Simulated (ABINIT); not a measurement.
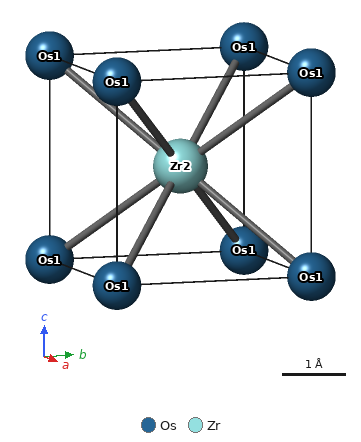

*The structure as given in the input (ball-and-stick view of the cell of the calculation, seen slightly off an axis; atoms are numbered from 1 in the order of the input). An atom can appear more than once, as a periodic image.*

Near neighbours in the periodic cell (some may lie outside the picture): Os has 8 Zr at 2.86 Å; Zr has 8 Os at 2.86 Å.

# ZrOs: optical-spectrum calculation (part 1 of 2)

- system: ZrOs (2 atoms in the cell)
- method: Kohn-Sham DFT of a periodic cell, LDA, PseudoDojo NC SR LDA v0.4 stringent, no spin polarisation (ABINIT 10.8.3)

The structure derives from an entry of the Crystallography Open Database. The geometry was changed: volume scaled by 1.04.

**Input file**
```
ndtset 3

pp_dirpath "./"
pseudos "Os.upf, Zr.upf"

acell 6.2473195493 6.2473195493 6.2473195493
rprim
     1.0000000000     0.0000000000     0.0000000000
     0.0000000000     1.0000000000     0.0000000000
     0.0000000000     0.0000000000     1.0000000000
ntypat 2
znucl 76 40
natom 2
typat 1 2
chkprim 0
chksymtnons 0
tolsym 1.0e-6
xred
            0.0            0.0            0.0
            1/2            1/2            1/2

ecut 33.0

ngkpt 12 12 12
nshiftk 1
shiftk 0.5 0.5 0.5
istwfk *1

ixc 7

occopt 6
tsmear 0.00367493

nstep 80

iomode 3
prteig 0
prtebands 0

nband1 18
tolvrs1 1.0e-12
prtden1 1
prtwf1 0
kptopt1 1

iscf2 -3
getden2 1
nband2 26
nbdbuf2 4
tolwfr2 1.0e-12
nstep2 120
prtden2 0
kptopt2 1

optdriver3 8
wfk_task3 "wfk_optics_fullbz"
getwfk3 2
nband3 22
kptopt3 1
prtevk3 1
inclvkb3 2
```

**File optic.abi**
```
&FILES
 ddkfile_1 = 'runo_DS3_1_EVK.nc',
 ddkfile_2 = 'runo_DS3_2_EVK.nc',
 ddkfile_3 = 'runo_DS3_3_EVK.nc',
 wfkfile = 'runo_DS3_WFK.nc'
/
&PARAMETERS
 broadening = 0.007350,
 domega = 0.002,
 maxomega = 0.8,
 scissor = 0.000000,
 tolerance = 0.002
/
&COMPUTATIONS
 num_lin_comp = 1,
 lin_comp = 11,
 num_nonlin_comp = 0
/
```

Run on 1 thread of Arm Neoverse V2, 112 GiB of memory available, shared host.

Command:
```bash
abinit run.abi > log 2>&1
optic optic.abi > optic.log 2>&1
```

**Output**
```
.Version 10.8.3 of ABINIT
 DATASET    1 : space group Pm -3 m (#221); Bravais cP (primitive cubic)
================================================================================
 Values of the parameters that define the memory need for DATASET  1.
     intxc =       0    ionmov =       0      iscf =       7    lmnmax =       8
     lnmax =       8     mgfft =      36  mpssoang =       4    mqgrid =    3001
     natom =       2  nloc_mem =       1    nspden =       1   nspinor =       1
    nsppol =       1      nsym =      48    n1xccc =    2501    ntypat =       2
    occopt =       6   xclevel =       1
       mpw =        2246          nfft =       46656          nkpt =          56
================================================================================
================================================================================

 DATASET    2 : space group Pm -3 m (#221); Bravais cP (primitive cubic)
================================================================================
 Values of the parameters that define the memory need for DATASET  2.
     intxc =       0    ionmov =       0      iscf =      -3    lmnmax =       8
     lnmax =       8     mgfft =      36  mpssoang =       4    mqgrid =    3001
     natom =       2  nloc_mem =       1    nspden =       1   nspinor =       1
    nsppol =       1      nsym =      48    n1xccc =    2501    ntypat =       2
    occopt =       6   xclevel =       1
       mpw =        2246          nfft =       46656          nkpt =          56
================================================================================
================================================================================

 DATASET    3 : space group Pm -3 m (#221); Bravais cP (primitive cubic)
================================================================================
 Values of the parameters that define the memory need for DATASET  3.
     intxc =       0    ionmov =       0      iscf =       7    lmnmax =       8
     lnmax =       8     mgfft =      36  mpssoang =       4    mqgrid =    3001
     natom =       2  nloc_mem =       1    nspden =       1   nspinor =       1
    nsppol =       1      nsym =      48    n1xccc =    2501    ntypat =       2
    occopt =       6   xclevel =       1
       mpw =        2246          nfft =       46656          nkpt =          56
================================================================================
================================================================================

--------------------------------------------------------------------------------
------------- Echo of variables that govern the present computation ------------
--------------------------------------------------------------------------------
 -outvars: echo values of preprocessed input variables --------
            acell      6.2473195493E+00  6.2473195493E+00  6.2473195493E+00 Bohr
              amu      1.90200000E+02  9.12240000E+01
          chkprim           0
      chksymtnons           0
             ecut      3.30000000E+01 Hartree
           getden1          0
           getden2          1
           getden3          0
           getwfk1          0
           getwfk2          0
           getwfk3          2
             iscf1          7
             iscf2         -3
             iscf3          7
              ixc           7
           jdtset        1    2    3
                       outvar_i_n : Printing only first  50 k-points.
         kptrlatt       12    0    0      0   12    0      0    0   12
          kptrlen      7.49678346E+01
            natom           2
            nband1         18
            nband2         26
            nband3         22
           nbdbuf1          0
           nbdbuf2          4
           nbdbuf3          0
           ndtset           3
            ngfft          36      36      36
             nkpt          56
            nstep1         80
            nstep2        120
            nstep3         80
             nsym          48
           ntypat           2
                       prtocc : prtvol=0, do not print more k-points.
                       prtocc : prtvol=0, do not print more k-points.
                       prtocc : prtvol=0, do not print more k-points.
           occopt           6
        optdriver1          0
        optdriver2          0
        optdriver3          8
           prtden1          1
           prtden2          0
           prtden3          1
        prtebands           0
           prteig           0
           prtevk1          0
           prtevk2          0
           prtevk3          1
            prtwf1          0
            prtwf2          1
            prtwf3          1
           shiftk      5.00000000E-01  5.00000000E-01  5.00000000E-01
          spgroup         221
           tolsym      1.00000000E-06
           tolvrs1     1.00000000E-12
           tolvrs2     0.00000000E+00
           tolvrs3     0.00000000E+00
           tolwfr1     0.00000000E+00
           tolwfr2     1.00000000E-12
           tolwfr3     0.00000000E+00
           tsmear      3.67493000E-03 Hartree
            typat      1  2
         wfk_task1          0
         wfk_task2          0
         wfk_task3          7
                       outvars : Printing only first  50 k-points.
           xangst      0.0000000000E+00  0.0000000000E+00  0.0000000000E+00
                       1.6529695662E+00  1.6529695662E+00  1.6529695662E+00
            xcart      0.0000000000E+00  0.0000000000E+00  0.0000000000E+00
                       3.1236597747E+00  3.1236597747E+00  3.1236597747E+00
             xred      0.0000000000E+00  0.0000000000E+00  0.0000000000E+00
                       5.0000000000E-01  5.0000000000E-01  5.0000000000E-01
            znucl       76.00000   40.00000

================================================================================

 chkinp: Checking input parameters for consistency, jdtset=   1.

 chkinp: Checking input parameters for consistency, jdtset=   2.

 chkinp: Checking input parameters for consistency, jdtset=   3.

================================================================================
== DATASET  1 ==================================================================

--- !DatasetInfo
iteration_state: {dtset: 1, }
dimensions: {natom: 2, nkpt: 56, mband: 18, nsppol: 1, nspinor: 1, nspden: 1, mpw: 2246, }
cutoff_energies: {ecut:  33.0, pawecutdg:  -1.0, }
electrons: {nelect:   2.80000000E+01, charge:   0.00000000E+00, occopt:   6.00000000E+00, tsmear:   3.67493000E-03, }
meta: {optdriver: 0, ionmov: 0, optcell: 0, iscf: 7, paral_kgb: 0, }
...

 Exchange-correlation functional for the present dataset will be:
  LDA: Perdew-Wang 92 LSD fit to Ceperley-Alder data - ixc=7
  J.P.Perdew and Y.Wang, PRB 45, 13244 (1992)

 Real(R)+Recip(G) space primitive vectors, cartesian coordinates (Bohr,Bohr^-1):
 R(1)=  6.2473195  0.0000000  0.0000000  G(1)=  0.1600686  0.0000000  0.0000000
 R(2)=  0.0000000  6.2473195  0.0000000  G(2)=  0.0000000  0.1600686  0.0000000
 R(3)=  0.0000000  0.0000000  6.2473195  G(3)=  0.0000000  0.0000000  0.1600686
 Unit cell volume ucvol=  2.4382664E+02 bohr^3
 Angles (23,13,12)=  9.00000000E+01  9.00000000E+01  9.00000000E+01 degrees

 getcut: wavevector=  0.0000  0.0000  0.0000  ngfft=  36  36  36
         ecut(hartree)=     33.000   => boxcut(ratio)=   2.22837

 getcut : COMMENT -
  Note that boxcut > 2.2 ; recall that boxcut=Gcut(box)/Gcut(sphere) = 2
  is sufficient for exact treatment of convolution.
  Such a large boxcut is a waste : you could raise ecut
  e.g. ecut=   40.966355 Hartrees makes boxcut=2

--- Pseudopotential description ------------------------------------------------
- pspini: atom type   1  psp file is ./Os.upf
  76.00000  16.00000  180309                  znucl, zion, pspdat
12 -1012 3 -1 1312                            pspcod,pspxc,lmax,lloc,mmax
     nproj     2     2     2     2

- pspini: atom type   2  psp file is ./Zr.upf
  40.00000  12.00000  180309                  znucl, zion, pspdat
12 -1012 2 -1 1584                            pspcod,pspxc,lmax,lloc,mmax
     nproj     2     2     2     0

   1.26139261E+03                                ecore*ucvol(ha*bohr**3)
--------------------------------------------------------------------------------

================================================================================

--- !BeginCycle
iteration_state: {dtset: 1, }
solver: {iscf: 7, nstep: 80, nline: 4, wfoptalg: 0, }
tolerances: {tolvrs: 1.00E-12, }
...

     iter   Etot(hartree)      deltaE(h)  residm     vres2
 ETOT  1  -151.92422534217    -1.519E+02 1.563E-01 3.114E+01
 ETOT  2  -151.99259439192    -6.837E-02 2.071E-02 6.462E+00
 ETOT  3  -151.98786139835     4.733E-03 2.598E-02 2.970E+01
 ETOT  4  -151.99408723592    -6.226E-03 4.624E-03 1.954E-01
 ETOT  5  -151.99412730237    -4.007E-05 1.394E-03 1.135E-03
 ETOT  6  -151.99412760848    -3.061E-07 1.018E-03 6.916E-06
 ETOT  7  -151.99412761148    -2.999E-09 7.698E-04 7.194E-07
 ETOT  8  -151.99412761166    -1.839E-10 5.489E-04 2.450E-08
 ETOT  9  -151.99412761167    -9.180E-12 3.651E-04 5.627E-11
 ETOT 10  -151.99412761167    -1.108E-12 2.388E-04 1.725E-11
 ETOT 11  -151.99412761167     3.013E-12 1.441E-04 4.309E-14

 At SCF step   11       vres2   =  4.31E-14 < tolvrs=  1.00E-12 =>converged.

 Cartesian components of stress tensor (hartree/bohr^3)
  sigma(1 1)=  5.15771605E-04  sigma(3 2)=  0.00000000E+00
  sigma(2 2)=  5.15771605E-04  sigma(3 1)=  0.00000000E+00
  sigma(3 3)=  5.15771605E-04  sigma(2 1)=  0.00000000E+00
```

Timing: the ABINIT run behind this (2 atoms in its input) needed 4.3 min of wall time on one thread of Arm Neoverse V2. The machine was shared with other jobs.
